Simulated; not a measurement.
# Atoms in KMnF₃

KMnF₃ in the trigonal space group R3̄c, a = 5.892 Å and c = 14.335 Å. This is the relaxed structure, by PBEsol.

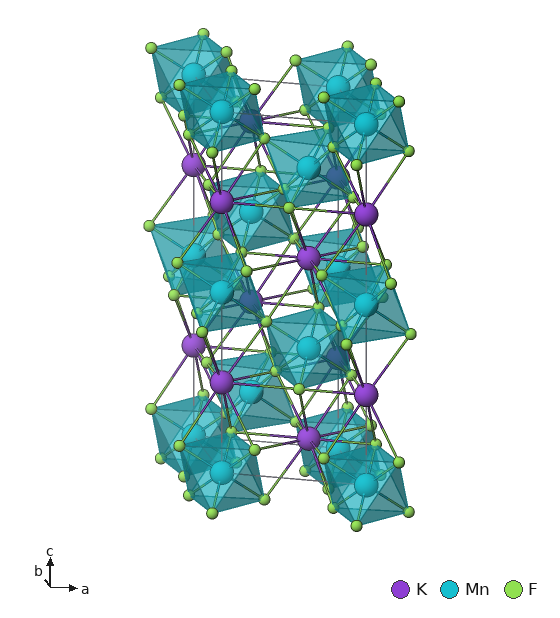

The Mn atoms sit inside the shaded polyhedra. The frame is the conventional cell. Atoms beyond the cell are drawn where they complete the neighbours of those inside.

Around each K lie twelve F, at the corners of a distorted cuboctahedron, nine at 2.74–2.94 Å and three at 3.15 Å. Around each Mn lie six F, at the corners of a regular octahedron, 2.09 Å away. The KF₁₂ cuboctahedra share faces and corners with one another. The MnF₆ octahedra share corners with one another. Each F is bound to four K and two Mn. Taken together, the bonds run through the whole crystal in three dimensions.

The conventional cell holds 6 formula units in 431.0 Å³, which makes a density of 3.49 g/cm³.

Cost of the run (cell relaxation, PBEsol, spin-polarised, KMnF3, 10 atoms, k-mesh 6×6×6, cutoff 420 eV): 20 s of wall time on 4 threads of Intel Xeon Platinum 8375C at 2.90GHz (Ice Lake), shared host.
